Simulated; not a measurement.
## Run report: ZnS, single-point calculation

The run: single-point calculation of ZnS (Cm, 6 atoms in the cell). Method and program: DFT, LDA, plane waves, PAW, no spin polarisation.

The structure derives from an entry of the Crystallography Open Database. Figures and captions count atoms from 1; the log counts them from 0 in places.

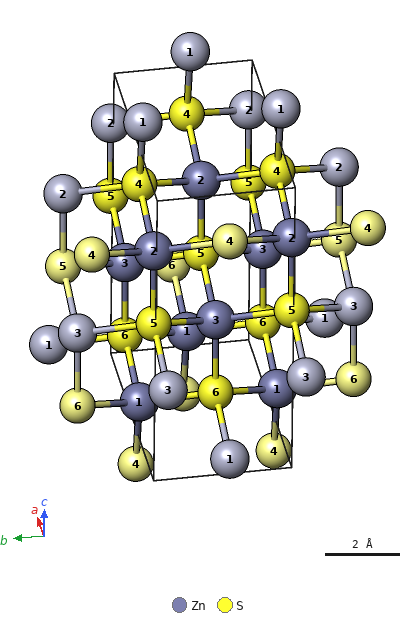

Figure 1. The input geometry (ball-and-stick view of the cell 2 times as large as that of the calculation, set on its symmetry axes, seen at an oblique angle; neighbours outside the cell are drawn fainter; atoms are numbered from 1 in the order of the input). An atom can appear more than once, as a periodic image.

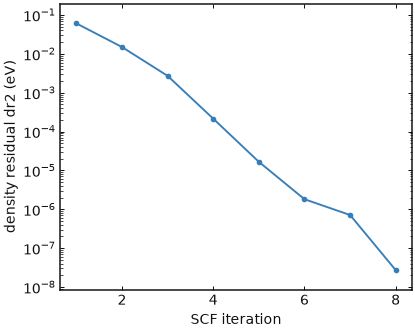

Figure 2. Convergence of the self-consistent field: density residual dr2 against the SCF iteration. The residual falls at every step.

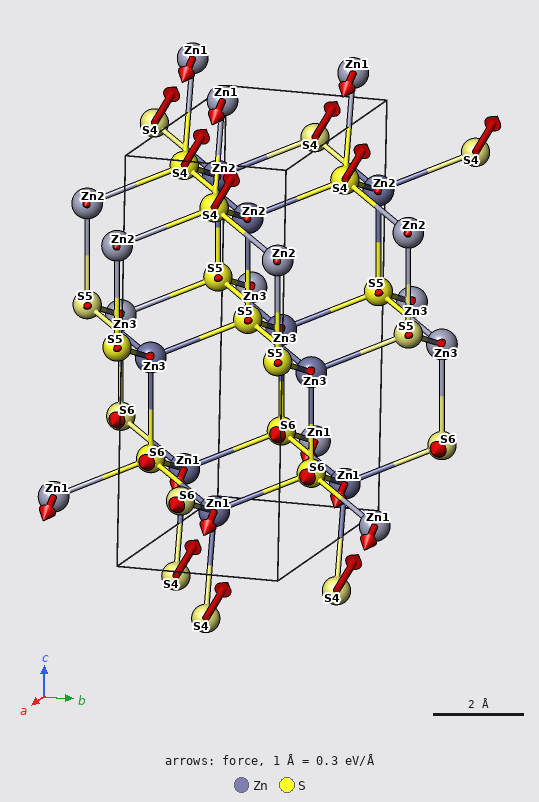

Figure 3. Forces on the atoms as red arrows (ball-and-stick view of the cell 2 times as large as that of the calculation, set on its symmetry axes, seen slightly off an axis; neighbours outside the cell are drawn fainter; atoms are numbered from 1 in the order of the input). The largest act on S4 (0.46 eV/Å); Zn1 (0.24 eV/Å); S6 (0.18 eV/Å). The geometry is not a stationary point of this energy.

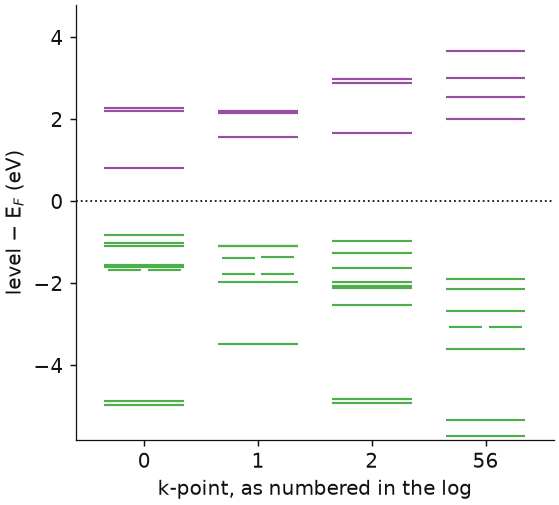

Figure 4. Kohn–Sham levels near the Fermi level (dotted) at the few k-points that the log prints; levels within 0.02 eV of each other stand side by side. Among these points the highest filled and lowest empty levels are 1.64 eV apart, which is the gap on the mesh.

The input that produced these results follows, with the program's output.

**Input file**
```yaml
crystal:
  lattice:
    - [2.70465, -2.70465, 0.0]
    - [2.70465, 0.0, -2.70465]
    - [5.85989469, 5.184002655, 5.184002655]
  atoms:
    - { symbol: Zn, position: [0.65625139, 0.65625139, 0.1250333333] }
    - { symbol: Zn, position: [-0.06594861, -0.06594861, 0.7917] }
    - { symbol: Zn, position: [0.29515139, 0.29515139, 0.4583666667] }
    - { symbol: S, position: [0.59377639, 0.59377639, 0.8750333333] }
    - { symbol: S, position: [0.95487639, 0.95487639, 0.5417] }
    - { symbol: S, position: [0.31597639, 0.31597639, 0.2083666667] }
basis:
  ecutwfc: 420
  ecutrho_ratio: 9
kpoints:
  mp_grid: { grid: [8, 8, 3] }
hamiltonian:
  xc: lda
scf:
  occupations: { method: gaussian, width: 0.05 }
output:
  forces: true
  eigenvalues: true
  stress: true
```

Run as:
```bash
dft run input.yaml --threads 2 --pin off --max-ram 5120MiB --backend cpu --events-out ev --progress --plain --runs-dir out
```

**Output**
```
Engine: dft, x86_64-unknown-linux-gnu
Pseudopotentials: kind: paw
Pseudopotential: Zn, paw, valence charge 12, recommended cutoff 420 eV (normal), Zn.paw
Pseudopotential: S, paw, valence charge 6, recommended cutoff 420 eV (normal), S.paw
Functional definition: SPW92
  exchange = slater_x
  correlation = pw_c
Crystal: 6 atoms, lattice volume = 118.709 Å³
Basis set: ecut = 420 eV, 2327 PW (Γ)
Bands: 33, of which v1, the nominal top of the filled ones, is band 27 counted from 1 (26 counted from 0)
Symmetry: 2 space group operations
Space group: Cm (ITA 8), of the structure as read, at distance tolerance 4.9e-5 Å
k-points: 57 of 192 (time reversal used)
Non-local potential: Zn, projectors of the file, l = 0: 2, l = 1: 2, l = 2: 3, l = 3: 1
Non-local potential: S, projectors of the file, l = 0: 2, l = 1: 2, l = 2: 2
PAW form: soft (Blöchl's): semilocal exchange-correlation on the pseudo side does not see the compensation charge
PAW frozen core: Zn, regenerated for the run's functional, and the local potential with it (the file was generated under x = pbe(κ = 0.804, μ = 0.2195149727645171), c = pbe(β = 0.06672455060314922))
PAW frozen core: S, regenerated for the run's functional, and the local potential with it (the file was generated under x = pbe(κ = 0.804, μ = 0.2195149727645171), c = pbe(β = 0.06672455060314922))
PAW one-centre angular grid: Zn, 590 points (default); XC on 64 Gauss nodes
PAW one-centre angular grid: S, 110 points (default); XC on 64 Gauss nodes
Initial density: superposition of atomic densities (neutral atoms: chi_scale 0, normalization atom), corrected by the library's trained network
Initial wavefunctions: pseudopotential atomic-orbital guess
Functional: x = slater, c = lda
SCF iter   1: F=—  HF=-12352.106389 eV  |F-HF|=—  |Δ(HF+E_count)|=         —  Δρ=7.21e-3  dr2=6.09e-2  ethr=1.77e-3  ⟨swp⟩=6.4  Hψ=8081  notcnv=0
preconditioner: auto → Resta (q_TF=auto, 2.393 Å⁻¹)  ε∞=6.7  [insulator: Δε(μ)=1.559 eV  Ē_g=10.479 eV  σ=0.050 eV  W_gap=1.00  n_scr=36 (ndim 8)  ℏωp=25.0 eV  f_vac=0.026  D(μ)=0.00/eV (n_scr^D=0)  ε∞_Penn≈6.7]
SCF iter   2: F=—  HF=-12352.091728 eV  |F-HF|=—  |Δ(HF+E_count)|=   1.47e-2  Δρ=3.32e-3  dr2=1.50e-2  ethr=1.13e-4  ⟨swp⟩=2.2  Hψ=3859  notcnv=0  defer=4
SCF iter   3: F=—  HF=-12352.088477 eV  |F-HF|=—  |Δ(HF+E_count)|=   3.25e-3  Δρ=2.08e-3  dr2=2.72e-3  ethr=2.78e-5  ⟨swp⟩=2.0  Hψ=3357  notcnv=0  defer=1
automatic band count: iteration 3 solves 32 bands in place of 33: the levels show a gap, and the empty bands left out lie too high to hold charge; the band table lists the bands solved (type scf.n_extra_bands for more)
SCF iter   4: F=—  HF=-12352.087026 eV  |F-HF|=—  |Δ(HF+E_count)|=   1.45e-3  Δρ=4.81e-4  dr2=2.15e-4  ethr=5.05e-6  ⟨swp⟩=2.0  Hψ=3049  notcnv=0  defer=1
SCF iter   5: F=—  HF=-12352.087015 eV  |F-HF|=—  |Δ(HF+E_count)|=   1.18e-5  Δρ=9.23e-5  dr2=1.67e-5  ethr=3.98e-7  ⟨swp⟩=2.9  Hψ=3370  notcnv=0  defer=1
SCF iter   6: F=—  HF=-12352.087019 eV  |F-HF|=—  |Δ(HF+E_count)|=   4.09e-6  Δρ=4.15e-5  dr2=1.82e-6  ethr=3.10e-8  ⟨swp⟩=3.0  Hψ=3340  notcnv=0  defer=1
SCF iter   7: F=—  HF=-12352.087019 eV  |F-HF|=—  |Δ(HF+E_count)|=   7.46e-7  Δρ=3.23e-5  dr2=7.14e-7  ethr=3.36e-9  ⟨swp⟩=2.0  Hψ=3153  notcnv=0  defer=1
SCF iter   8: F=-12352.087019 eV  HF=-12352.087019 eV  |F-HF|=6.65e-9  |Δ(HF+E_count)|=   4.55e-7  Δρ=5.94e-6  dr2=2.73e-8  ethr=1.85e-10  ⟨swp⟩=5.9  Hψ=8555  notcnv=0
SCF 1 converged in 8 iterations: F = -12352.087019 eV  dr2 = 2.73e-8
  greatest PAW one-centre occupation: 0.984 electrons in one spin orbital (limit 2), on the Zn atom at site 0 (counted from 0), in its partial waves of l = 2
SCF converged after 8 iterations
Free energy (F): -12352.087019 eV
Harris-Foulkes:  -12352.087019 eV  (|F-HF|=6.65e-9)
Internal energy: -12352.087019 eV  (E = F + TS)
E sigma→0 (E₀):  -12352.087019 eV
Fermi energy:    6.433386 eV
--- Per-component energies (eV) ---
  E_band       = -6.420690
  E_kinetic    = 715.193774
  E_local      = -6136.612095  (includes V_loc(G=0)·N_el)
  E_nonlocal   = 1939.371114
  E_hartree    = 2555.481560
  E_xc         = -694.422904
  E_vxc        = -422.703560  (∫ρ·V_xc dr)
  E_paw        = -6976.358569  (= ΣΔE_a)
  E_vpaw       = -1212.634151  (= ΣTr[D̂ρ^β])
  E_aug_tail   = 0.000032  (compensation charges beyond the density's cutoff)
  E_ewald      = -3759.870946
  E_core_change = 5.131017  (= ΣΔE_core)
  E_smearing   = -0.000000  (= −TS)
  E_closure    = -0.000000  (closes the sum)
  Σ components = -12352.087019   (vs F -12352.087019, Δ=0.00e0)
--- Forces (eV/Å), atoms counted from 1 ---
  atom   1  Zn    -0.24195727     0.01579742     0.01579742
  atom   2  Zn    -0.03580900     0.01182403     0.01182403
  atom   3  Zn    -0.00823003     0.03548560     0.03548560
  atom   4  S      0.44233222    -0.09381919    -0.09381919
  atom   5  S     -0.00046403    -0.03123740    -0.03123740
  atom   6  S     -0.15587803     0.06194925     0.06194925
  max |Σ_I F_I| component: 6.13e-6 eV/Å
--- Stress (GPa, compression-positive) ---
       -6.588075      -0.515603      -0.515603
       -0.515603      -4.136501       1.058905
       -0.515603       1.058905      -4.136501
  P = ⅓ Tr σ = -4.9537 GPa (-49.537 kbar)
--- Band table (eV; the first three rows and the last of 57) ---
  k-point 0: bands = ["-7.6280", "-6.9805", "-6.9018", "-1.0221", "-1.0193", "-1.0019", "-0.9400", "-0.9263", "-0.8941", "-0.8795", "-0.8479", "-0.7867", "-0.5674", "-0.5511", "-0.5190", "-0.5146", "-0.4885", "-0.4751", "1.4735", "1.5622", "4.7590", "4.7661", "4.8285", "4.8781", "5.3461", "5.4301", "5.6147", "7.2520", "8.6468", "8.7061", "11.5327", "11.6027"]
  k-point 1: bands = ["-7.5357", "-7.2689", "-6.6980", "-1.0174", "-1.0112", "-1.0046", "-0.9700", "-0.9449", "-0.9300", "-0.8739", "-0.8654", "-0.6067", "-0.5669", "-0.5172", "-0.5164", "-0.4885", "-0.4843", "-0.4438", "0.4267", "2.9550", "4.4626", "4.6622", "4.6659", "5.0637", "5.0786", "5.3345", "5.3551", "7.9924", "8.5805", "8.6468", "11.4981", "11.7252"]
  k-point 2: bands = ["-7.5224", "-6.9075", "-6.8238", "-1.0234", "-1.0006", "-0.9844", "-0.9378", "-0.9102", "-0.8754", "-0.8658", "-0.8268", "-0.7745", "-0.5691", "-0.5502", "-0.5183", "-0.5131", "-0.4834", "-0.4659", "1.5217", "1.6185", "3.9183", "4.3307", "4.3784", "4.4563", "4.7988", "5.1848", "5.4695", "8.1136", "9.3190", "9.4106", "11.3122", "11.4418"]
  k-point 56: bands = ["-6.6485", "-6.5194", "-6.3804", "-1.0017", "-0.9505", "-0.8903", "-0.8890", "-0.7680", "-0.6974", "-0.6905", "-0.6509", "-0.5315", "-0.5113", "-0.4788", "-0.4462", "-0.3873", "-0.3389", "-0.3031", "0.2771", "0.7157", "1.0968", "2.8235", "3.3802", "3.3820", "3.7523", "4.2884", "4.5447", "8.4365", "8.9763", "9.4482", "10.0918", "11.2858"]
```

**Results in brief**

| quantity | value |
| --- | --- |
| outcome | converged |
| space group (tolerance 0.01 Å) | Cm (8) |
| electrons treated | 54 |
| free energy | −12352.0870 eV |
| Fermi energy | 6.433 eV |
| gap on the k-point mesh | 1.64 eV |
| pressure | −4.95 GPa |
| largest force (length of the vector) | 0.462 eV/Å |
| hardware | 2 threads of AMD EPYC (Zen 5), 32 GiB of memory available, shared host |
| wall time | 4 s (CPU time 7.9 s) |
| peak memory | 0.54 GiB |

**Remarks**

Settings chosen away from the usual ones: basis.ecutrho_ratio set to 9.
